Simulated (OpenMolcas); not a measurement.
# Ho²⁺ among point charges: CASSCF levels and susceptibility

How does a field of 6 point charges split the states of Ho²⁺, and what χT follows?

Program: OpenMolcas 26.06. Level of theory: state-averaged CASSCF, spin-orbit coupling by RASSI with atomic mean-field integrals. These are calculated values, not measurements, unless marked.

## Step 1: What is computed

| Item | Value |
| --- | --- |
| Species | Ho²⁺ (holmium, Z = 67, 65 electrons) |
| Basis | ANO-RCC-VDZP [7s6p4d2f1g], 68 functions |
| Scalar Hamiltonian | DKH2, point nucleus |
| Inactive shells | 1s 2s 2p 3s 3p 3d 4s 4p 4d 5s 5p |
| Active space | 11 electrons in 7 orbitals (4f) |
| Some configurations of this space | 4f¹¹ |
| Orbitals | optimised for the highest spin of each parity, averaged over all roots |

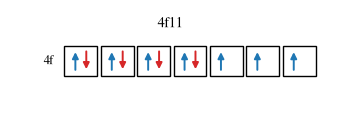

Occupation of the outer shells (arrows by Hund's rule).

The ion sits among 6 point charges of -0.5 e arranged as a trigonal antiprism (D3d), 2.73 Å from the ion, with a polar angle of 56.9° against the regular 54.74°.

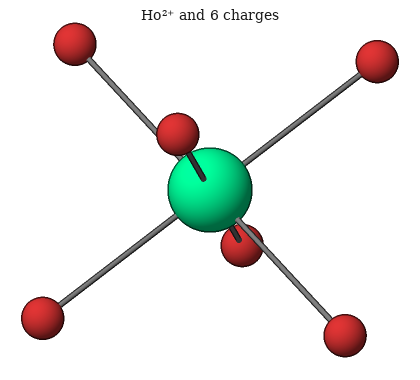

The ion and the point charges (red).

Each step is its own input file, run in one work folder so that later steps find the files of earlier ones. Labels, J, g values, rates, χT and fits are worked out afterwards by a script from the matrices that RASSI stores. The input lists half of the charges; inversion (Group=XYZ) makes the rest.

## Step 2: Basis and integrals

File a.inp:

```
&GATEWAY
Coord
1

Ho 0.0 0.0 0.0
Basis=ANO-RCC-VDZP
Group=XYZ
NoMove
AngMom=0.0 0.0 0.0
AMFI
XField
3 Angstrom 0
0.000000 2.287623 1.489859 -0.500000
1.981140 -1.143812 1.489859 -0.500000
1.981140 1.143812 -1.489859 -0.500000
&SEWARD
```

Launch:

```sh
OMP_NUM_THREADS=1 MOLCAS_MEM=2252 MOLCAS_PROJECT=a pymolcas a.inp > a.log
```

Log:

```text
Basis set label: HO.ANO-RCC...7S6P4D2F1G.

      Electronic valence basis set:
      ------------------
      Associated Effective Charge  67.000000 au
      Associated Actual Charge     67.000000 au
      Nuclear Model: Point charge

      Shell  nPrim  nBasis  Cartesian Spherical Contaminant
         s      25       7        X
         p      22       6        X
         d      15       4                 X
         f      11       2                 X
         g       4       1                 X
                  Relativistic Douglas-Kroll-Hess integrals:
                    - DKH order of Hamiltonian: 2
                    - DKH order of Properties : 0
                  Atomic mean-field integrals
```

## Step 3: CASSCF: quartets of odd parity, 35 roots

File a.inp:

```
&RASSCF
FileOrb=start.orb
Symmetry=2
Spin=4
nActEl=11 0 0
Inactive=15 12
Ras2=0 7
CIRoot=35 35 1
SDav=35
CIMx=300
Iter=120 100
PrWF=0.3
OrbListing=Nothing
MaxOrb=0
>>> COPY $Project.JobIph JOB001
```

Launch:

```sh
OMP_NUM_THREADS=1 MOLCAS_MEM=2252 MOLCAS_PROJECT=a pymolcas a.inp > a.log
```

start.orb holds the contracted functions of the basis, ordered by shell, or the orbitals of the step before.

Log (excerpt; [...] marks lines left out):

```text
[...]
      Number of active orbitals                  7
[...]
      Spin quantum number                      1.5
[...]
      Active orbitals                            0   7
[...]
      Number of CSFs                            35
      Number of root(s) required                35
[...]
      Convergence after 10 iterations
[...]
      Natural orbitals and occupation numbers for root  1
      sym 2:   1.495690   1.675422   1.325815   1.990374   1.325815   1.675422   1.511461
      Natural orbitals and occupation numbers for root  2
      sym 2:   1.526524   1.657099   1.342901   2.000000   1.342901   1.657099   1.473476
      Natural orbitals and occupation numbers for root  3
      sym 2:   1.568647   1.438159   1.886479   1.199984   1.872829   1.509052   1.524850
::    RASSCF root number  1 Total energy: -12605.41735259
::    RASSCF root number  2 Total energy: -12605.41734869
::    RASSCF root number  3 Total energy: -12605.41726119
[...]
::    RASSCF root number 27 Total energy: -12605.29668339
::    RASSCF root number 28 Total energy: -12605.29643751
::    RASSCF root number 29 Total energy: -12605.29642815
::    RASSCF root number 30 Total energy: -12605.29642815
```

## Step 4: CASSCF: doublets of odd parity, 112 roots

File a.inp:

```
&RASSCF
FileOrb=start.orb
Symmetry=2
Spin=2
nActEl=11 0 0
Inactive=15 12
Ras2=0 7
CIRoot=112 112 1
SDav=112
CIMx=300
Iter=120 100
PrWF=0.3
OrbListing=Nothing
MaxOrb=0
CIOnly
>>> COPY $Project.JobIph JOB002
```

Launch:

```sh
OMP_NUM_THREADS=1 MOLCAS_MEM=2252 MOLCAS_PROJECT=a pymolcas a.inp > a.log
```

Log (excerpt; [...] marks lines left out):

```text
[...]
      Number of active orbitals                  7
[...]
      Spin quantum number                      0.5
[...]
      Active orbitals                            0   7
[...]
      Number of CSFs                           112
      Number of root(s) required               112
[...]
      Natural orbitals and occupation numbers for root  1
      sym 2:   1.521682   1.594050   1.557872   1.593506   1.557873   1.594050   1.580967
      Natural orbitals and occupation numbers for root  2
      sym 2:   1.581510   1.585538   1.575590   1.587598   1.598760   1.523702   1.547301
      Natural orbitals and occupation numbers for root  3
      sym 2:   1.526105   1.596336   1.603451   1.579060   1.551972   1.566561   1.576515
::    RASSCF root number  1 Total energy: -12605.34214710
::    RASSCF root number  2 Total energy: -12605.34213956
::    RASSCF root number  3 Total energy: -12605.34213956
[...]
::    RASSCF root number 27 Total energy: -12605.30369250
::    RASSCF root number 28 Total energy: -12605.30369249
::    RASSCF root number 29 Total energy: -12605.30365293
::    RASSCF root number 30 Total energy: -12605.30354769
```

CIOnly: the orbitals of an earlier block are kept, and only the CI is solved.

## Step 5: RASSI: spin-orbit coupling between the states

File a.inp:

```
&RASSI
NrOfJobIphs=2 35 73
1 2 3 4 5 6 7 8 9 10 11 12 13 14 15 16 17 18 19 20 21 22 23 24 25 26 27
28 29 30 31 32 33 34 35
1 2 3 4 5 6 7 8 9 10 11 12 13 14 15 16 17 18 19 20 21 22 23 24 25 26 27
28 29 30 31 32 33 34 35 36 37 38 39 40 41 42 43 44 45 46 47 48 49 50 51
52 53 54 55 56 57 58 59 60 61 62 63 64 65 66 67 68 69 70 71 72 73
IphNames
JOB001
JOB002
EJob
SpinOrbit
DIPRint=1.0
SOCoupling=1000.0
Subsets=2
Property=9
'ANGMOM' 1 'ANGMOM' 2 'ANGMOM' 3 'MLTPL  1' 1 'MLTPL  1' 2 'MLTPL  1' 3
'AMFI' 1 'AMFI' 2 'AMFI' 3
SOProperty=3
'ANGMOM' 1 'ANGMOM' 2 'ANGMOM' 3
```

Launch:

```sh
OMP_NUM_THREADS=1 MOLCAS_MEM=2252 MOLCAS_PROJECT=a pymolcas a.inp > a.log
```

Log:

```text
SPIN-FREE ENERGIES:
  (Shifted by EMIN (a.u.) =     -12605.4173525919)

 SF State       Relative EMIN(au)   Rel lowest level(eV)    D:o, cm**(-1)      L_eff

     1             0.0000000000        0.0000000000              0.0000         6.0
     2             0.0000039015        0.0001061648              0.8563         6.0
     3             0.0000914052        0.0024872610             20.0611         6.0
     4             0.0000914052        0.0024872610             20.0611         6.0
     5             0.0001369791        0.0037273920             30.0634         6.0
     6             0.0001369791        0.0037273920             30.0634         6.0
     7             0.0001437339        0.0039111989             31.5459         6.0
     8             0.0003083021        0.0083893288             67.6645         6.0
     9             0.0003083021        0.0083893288             67.6645         6.0
    10             0.0003130709        0.0085190920             68.7111         6.0
    11             0.0003176922        0.0086448462             69.7254         6.0
    12             0.0003176922        0.0086448462             69.7254         6.0
    13             0.0003275807        0.0089139256             71.8957         6.0
    36             0.0752054900        2.0464456357          16505.6972         5.0
    37             0.0752130353        2.0466509532          16507.3532         5.0
    38             0.0752130353        2.0466509532          16507.3532         5.0
    39             0.0752312137        2.0471456124          16511.3429         5.0
    40             0.0752312137        2.0471456124          16511.3429         5.0
    41             0.0752355601        2.0472638842          16512.2968         5.0
    42             0.0752668350        2.0481149192          16519.1609         5.0
    43             0.0752718599        2.0482516545          16520.2637         5.0
    44             0.0752718599        2.0482516545          16520.2637         5.0
    45             0.0753139068        2.0493958074          16529.4919         5.0
    46             0.0753139068        2.0493958074          16529.4919         5.0
    14             0.0766272729        2.0851343205          16817.7425         3.0
    15             0.0767553494        2.0886194582          16845.8520         3.0
    16             0.0767553494        2.0886194582          16845.8520         3.0
    17             0.0768672853        2.0916653888          16870.4191         0.0
    18             0.0769490325        2.0938898441          16888.3605         3.0
    19             0.0769700993        2.0944631019          16892.9842         3.0
    20             0.0769700993        2.0944631019          16892.9842         3.0
    21             0.0770548309        2.0967687648          16911.5806         3.0
    47             0.1001454202        2.7250957096          21979.3792         4.0
    48             0.1001609620        2.7255186233          21982.7902         4.0
    49             0.1001609625        2.7255186378          21982.7903         4.0
    50             0.1001975024        2.7265129390          21990.8099         4.0
    51             0.1001975024        2.7265129390          21990.8099         4.0
    52             0.1002448354        2.7278009364          22001.1983         4.0
    53             0.1002804131        2.7287690541          22009.0067         4.0
    54             0.1004004519        2.7320354772          22035.3522         4.0
Eigenvalues of complex Hamiltonian:
   -----------------------------------
  (Shifted by EMIN (a.u.) =     -12605.4173525919)

 SO State       Relative EMIN(au)   Rel lowest level(eV)    D:o, cm**(-1)     J-value

     1            -0.0306837448        0.0000000000              0.0000         2.6
     2            -0.0306837448        0.0000000000              0.0000         2.6
     3            -0.0306015861        0.0022356512             18.0317         4.9
     4            -0.0306015861        0.0022356512             18.0317         4.9
     5            -0.0305458744        0.0037516464             30.2591         6.2
     6            -0.0305458744        0.0037516464             30.2591         6.2
     7            -0.0305163072        0.0045562091             36.7483         6.8
     8            -0.0305163072        0.0045562091             36.7483         6.8
     9            -0.0305022319        0.0049392190             39.8375         7.0
    10            -0.0305022319        0.0049392190             39.8375         7.0
    11            -0.0303700165        0.0085369813             68.8554         6.5
    12            -0.0303700165        0.0085369813             68.8554         6.5
    13            -0.0303642525        0.0086938277             70.1204         6.5
    14            -0.0303642525        0.0086938277             70.1204         6.5
    15            -0.0303621193        0.0087518773             70.5887         6.7
    16            -0.0303621193        0.0087518773             70.5887         6.7
    17            -0.0055199399        0.6847420143           5522.8168         2.4
    18            -0.0055199399        0.6847420143           5522.8168         2.4
    19            -0.0054332695        0.6871004361           5541.8388         4.4
    20            -0.0054332695        0.6871004361           5541.8388         4.4
    21            -0.0053895648        0.6882897024           5551.4308         5.5
    22            -0.0053895648        0.6882897024           5551.4308         5.5
    23            -0.0053693419        0.6888399955           5555.8692         6.0
    24            -0.0053693419        0.6888399955           5555.8692         6.0
    25            -0.0052829725        0.6911902255           5574.8251         5.6
    26            -0.0052829725        0.6911902255           5574.8251         5.6
    27            -0.0052694250        0.6915588724           5577.7985         5.7
    28            -0.0052694250        0.6915588724           5577.7985         5.7
    29            -0.0052602479        0.6918085951           5579.8126         5.9
    30            -0.0052602479        0.6918085951           5579.8126         5.9
    31             0.0107085291        1.1263411534           9084.5541         2.1
    32             0.0107085291        1.1263411534           9084.5541         2.1
    33             0.0107840480        1.1283961257           9101.1285         3.9
    34             0.0107840480        1.1283961257           9101.1285         3.9
    35             0.0108150933        1.1292409130           9107.9422         5.0
    36             0.0108150933        1.1292409130           9107.9422         5.0
    37             0.0108720900        1.1307918730           9120.4515         4.7
    38             0.0108720900        1.1307918730           9120.4515         4.7
    39             0.0108870328        1.1311984863           9123.7311         5.0
    40             0.0108870328        1.1311984863           9123.7311         5.0
    41             0.0109009123        1.1315761673           9126.7773         5.0
Weights of the five most important spin-orbit-free states for each spin-orbit state.

 SO State  Total energy (au)           Spin-free states, spin, and weights
 -------------------------------------------------------------------------------------------------------
    1        -0.030684       2 1.5  0.4709    1 1.5  0.4653   56 0.5  0.0097   57 0.5  0.0097    6 1.5  0.0075
    2        -0.030684       2 1.5  0.4709    1 1.5  0.4653   56 0.5  0.0097   57 0.5  0.0097    6 1.5  0.0075
    3        -0.030602       4 1.5  0.3231    3 1.5  0.3231    1 1.5  0.1223    2 1.5  0.0955    5 1.5  0.0193
    4        -0.030602       4 1.5  0.3231    3 1.5  0.3231    1 1.5  0.1223    2 1.5  0.0955    5 1.5  0.0193
    5        -0.030546       5 1.5  0.1852    6 1.5  0.1852    3 1.5  0.1820    4 1.5  0.1820    7 1.5  0.0536
    6        -0.030546       5 1.5  0.1852    6 1.5  0.1852    3 1.5  0.1820    4 1.5  0.1820    7 1.5  0.0536
    7        -0.030516       5 1.5  0.2114    6 1.5  0.2114    7 1.5  0.2075   10 1.5  0.0937    4 1.5  0.0680
    8        -0.030516       5 1.5  0.2114    6 1.5  0.2114    7 1.5  0.2075   10 1.5  0.0937    4 1.5  0.0680
    9        -0.030502       7 1.5  0.3168    6 1.5  0.1800    5 1.5  0.1800   11 1.5  0.0513   12 1.5  0.0513
   10        -0.030502       7 1.5  0.3168    6 1.5  0.1800    5 1.5  0.1800   11 1.5  0.0513   12 1.5  0.0513
   11        -0.030370       8 1.5  0.2450    9 1.5  0.2450   10 1.5  0.2440   11 1.5  0.1199   12 1.5  0.1199
   12        -0.030370       8 1.5  0.2450    9 1.5  0.2450   10 1.5  0.2440   11 1.5  0.1199   12 1.5  0.1199
```

These steps: 51 s of run time, 1 thread of Intel Xeon Platinum 8375C at 2.90GHz (Ice Lake), shared host.

States without spin-orbit coupling:

| state | degeneracy | E (cm-1) | free-ion L (%) |
| --- | --- | --- | --- |
| 4A1 | 1 | 0 | I (100) |
| 4A2 | 1 | 1 | I (100) |
| 4E | 2 | 20 | I (100) |
| 4E | 2 | 30 | I (100) |
| 4A1 | 1 | 32 | I (100) |
| 4E | 2 | 68 | I (100) |
| 4A2 | 1 | 69 | I (100) |
| 4E | 2 | 70 | I (100) |
| 4A1 | 1 | 72 | I (100) |
| 2A2 | 1 | 16506 | H (100) |
| 2E | 2 | 16507 | H (100) |
| 2E | 2 | 16511 | H (100) |
| 2A1 | 1 | 16512 | H (100) |
| 2A2 | 1 | 16519 | H (100) |
| 2E | 2 | 16520 | H (100) |
| 2E | 2 | 16529 | H (100) |
| 4A2 | 1 | 16818 | F (100) |
| 4E | 2 | 16846 | F (100) |
| 4A1 | 1 | 16870 | S (100) |
| 4A1 | 1 | 16888 | F (100) |
| 4E | 2 | 16893 | F (100) |
| 4A2 | 1 | 16912 | F (100) |
| 2A1 | 1 | 21979 | G (100) |
| 2E | 2 | 21983 | G (100) |

With spin-orbit coupling:

```json
{"E (cm-1)": "0.0", "Degeneracy": "2", "Label": "E3/2", "2S+1": "4", "J": "7.50", "abs mJ (%)": "15/2 (95)", "g": "0.00 0.00 17.55"}
{"E (cm-1)": "18.0", "Degeneracy": "2", "Label": "E1/2", "2S+1": "4", "J": "7.50", "abs mJ (%)": "13/2 (78)", "g": "1.40 1.40 13.64"}
{"E (cm-1)": "30.3", "Degeneracy": "2", "Label": "E1/2", "2S+1": "4", "J": "7.50", "abs mJ (%)": "11/2 (53)", "g": "0.36 0.36 8.71"}
{"E (cm-1)": "36.7", "Degeneracy": "2", "Label": "E3/2", "2S+1": "4", "J": "7.50", "abs mJ (%)": "3/2 (63)", "g": "0.00 0.00 6.43"}
{"E (cm-1)": "39.8", "Degeneracy": "2", "Label": "E1/2", "2S+1": "4", "J": "7.50", "abs mJ (%)": "1/2 (70)", "g": "1.24 7.96 7.96"}
{"E (cm-1)": "68.9", "Degeneracy": "2", "Label": "E1/2", "2S+1": "4", "J": "7.50", "abs mJ (%)": "5/2 (42)", "g": "2.34 7.53 7.53"}
{"E (cm-1)": "70.1", "Degeneracy": "2", "Label": "E3/2", "2S+1": "4", "J": "7.50", "abs mJ (%)": "9/2 (61)", "g": "0.00 0.00 8.24"}
{"E (cm-1)": "70.6", "Degeneracy": "2", "Label": "E1/2", "2S+1": "4", "J": "7.50", "abs mJ (%)": "7/2 (42)", "g": "2.16 8.11 8.12"}
{"E (cm-1)": "5523", "Degeneracy": "2", "Label": "E1/2", "2S+1": "4", "J": "6.50", "abs mJ (%)": "13/2 (95)", "g": "0.09 0.09 14.07"}
{"E (cm-1)": "5542", "Degeneracy": "2", "Label": "E1/2", "2S+1": "4", "J": "6.50", "abs mJ (%)": "11/2 (78)", "g": "0.23 0.23 10.61"}
{"E (cm-1)": "5551", "Degeneracy": "2", "Label": "E3/2", "2S+1": "4", "J": "6.50", "abs mJ (%)": "9/2 (56)", "g": "0.00 0.00 7.06"}
{"E (cm-1)": "5556", "Degeneracy": "2", "Label": "E1/2", "2S+1": "4", "J": "6.50", "abs mJ (%)": "1/2 (62)", "g": "2.44 6.34 6.34"}
{"E (cm-1)": "5575", "Degeneracy": "2", "Label": "E1/2", "2S+1": "4", "J": "6.50", "abs mJ (%)": "5/2 (52)", "g": "1.64 5.87 5.87"}
{"E (cm-1)": "5578", "Degeneracy": "2", "Label": "E3/2", "2S+1": "4", "J": "6.50", "abs mJ (%)": "3/2 (56)", "g": "0.00 0.00 6.20"}
{"E (cm-1)": "5580", "Degeneracy": "2", "Label": "E1/2", "2S+1": "4", "J": "6.50", "abs mJ (%)": "7/2 (35)", "g": "1.27 6.96 6.96"}
{"E (cm-1)": "9085", "Degeneracy": "2", "Label": "E1/2", "2S+1": "4", "J": "5.50", "abs mJ (%)": "11/2 (95)", "g": "0.02 0.02 10.48"}
{"E (cm-1)": "9101", "Degeneracy": "2", "Label": "E3/2", "2S+1": "4", "J": "5.50", "abs mJ (%)": "9/2 (78)", "g": "0.00 0.00 7.51"}
{"E (cm-1)": "9108", "Degeneracy": "2", "Label": "E1/2", "2S+1": "4", "J": "5.50", "abs mJ (%)": "1/2 (48)", "g": "3.15 4.56 4.56"}
{"E (cm-1)": "9120", "Degeneracy": "2", "Label": "E1/2", "2S+1": "4", "J": "5.50", "abs mJ (%)": "5/2 (64)", "g": "1.43 4.11 4.11"}
{"E (cm-1)": "9124", "Degeneracy": "2", "Label": "E3/2", "2S+1": "4", "J": "5.50", "abs mJ (%)": "3/2 (78)", "g": "0.00 0.00 4.20"}
{"E (cm-1)": "9127", "Degeneracy": "2", "Label": "E1/2", "2S+1": "4", "J": "5.50", "abs mJ (%)": "1/2 (48)", "g": "0.95 5.40 5.40"}
{"E (cm-1)": "11582", "Degeneracy": "2", "Label": "E3/2", "2S+1": "4", "J": "4.50", "abs mJ (%)": "9/2 (89)", "g": "0.00 0.00 6.43"}
{"E (cm-1)": "11595", "Degeneracy": "2", "Label": "E1/2", "2S+1": "4", "J": "4.50", "abs mJ (%)": "7/2 (48)", "g": "2.68 2.86 2.86"}
{"E (cm-1)": "11617", "Degeneracy": "2", "Label": "E1/2", "2S+1": "4", "J": "4.50", "abs mJ (%)": "5/2 (45)", "g": "0.50 2.03 2.03"}
```

The table of states holds 24 of 71 computed; the rest, higher up, is left out. Principal g values are given for doublets only; a zero marks a field direction without first-order Zeeman splitting.

Powder χT (cm³ K/mol): 9.88 at 2 K, 10.25 at 5 K, 10.67 at 10 K, 11.06 at 20 K, 11.34 at 50 K, 11.41 at 100 K, 11.43 at 150 K, 11.44 at 200 K, 11.44 at 250 K, 11.45 at 300 K.

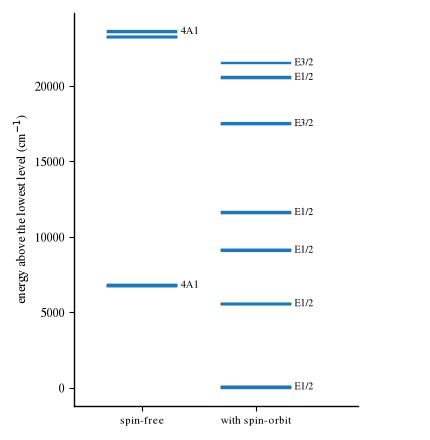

The states in the field without (left) and with (right) spin-orbit coupling.

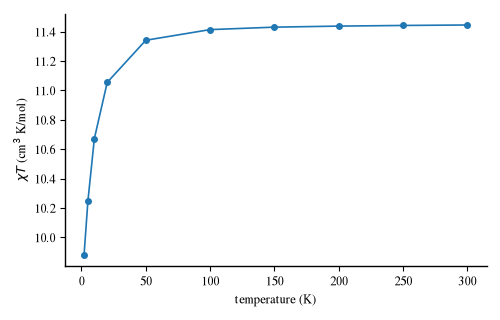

χT against temperature.

## Step 6: What came out

```
                                            quantity                               value
                                              method                              CASSCF
                              spin-free ground state     4A1, 1-fold in its orbital part
first state of the same spin within the active space                   4A2 at 0.856 cm⁻¹
                                        lowest level  2-fold E3/2, g = 0.00, 0.00, 17.55
                                          next level                           18.0 cm⁻¹
                                         χT at 300 K                     11.45 cm³ K/mol
                           effective moment at 300 K                             9.57 μB
```

In words: The spin-free ground state (4A1) comes to 100 % from free-ion I terms and keeps the highest spin of the shell. The doublets rest on orbitals optimised for another spin in at least one step, which raises them against the optimised states. Not all states of the active space went into the spin-orbit step. High states of lower spin are left out of the spin-orbit mixing, and CASSCF puts spin-flip levels too high. Point charges carry no covalency, so the field is a model and not that of real ligands.
